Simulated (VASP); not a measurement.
# The crystal structure of PbF₂

Fluorocronite (PbF₂) (space group Fm3̄m, No. 225), a = 5.893 Å. This is the relaxed structure, by r²SCAN with rVV10 dispersion in VASP.

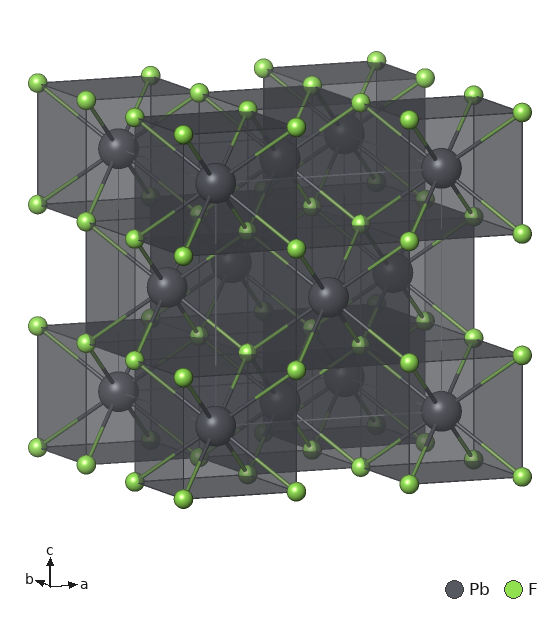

The Pb atoms sit inside the shaded polyhedra. The frame is the conventional cell. Atoms beyond the cell are drawn where they complete the neighbours of those inside.

Each Pb has eight F neighbours, 2.55 Å away, at the corners of a regular cube. The PbF₈ cubes share edges with one another. Each F is bound to four Pb. The bonds link all atoms into one three-dimensional net.

With 4 formula units in a cell of 204.7 Å³ the density is 7.96 g/cm³.

Cost of the run (VASP, cell relaxation, r2SCAN+rVV10, PbF2, 3 atoms, k-mesh 6×6×6, cutoff 520 eV): 3.3 min of wall time on 4 MPI ranks of AMD EPYC 7R43 (Zen 3), shared host.
